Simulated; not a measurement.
# How the lattice of AlN takes up heat

AlN, hexagonal, space group P6₃/mmc (No. 194); a = 3.276 Å and c = 4.101 Å. The phonons behind the curve were computed with LDA from force constants that density-functional perturbation theory gave on 3 × 3 × 4 wavevectors (a plane-wave cutoff of 420 eV and 9 × 9 × 8 k-points), at the computed lattice constants.

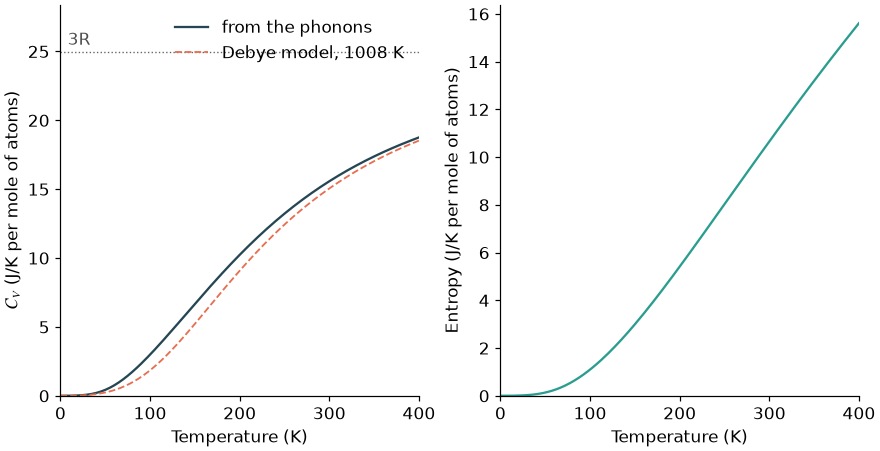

At 300 K the heat capacity is 15.6 J/K per mole of atoms, 62 % of the classical 3R = 24.9. It passes half of the classical value at 236 K. The highest phonon frequency is 935 cm⁻¹, which corresponds to 1346 K: far below that temperature the stiffest modes are hardly excited. The dashed line is a Debye model with 1008 K, taken from the second moment of the spectrum. It departs most near 142 K, where it is 1.5 J/K lower than the sum over the computed modes. The vibrational entropy at 300 K is 10.6 J/K per mole of atoms. The calculation is harmonic and at constant volume, so a measured heat capacity at constant pressure lies somewhat higher at high temperature.

This is not the usual form of AlN, which has the space group P6₃mc.

Run time: 76 s on 4 threads of Arm Neoverse V1, shared host (DFPT phonons, LDA, AlN, 4 atoms, k-mesh 9×9×8, cutoff 420 eV, q-mesh 3×3×4).
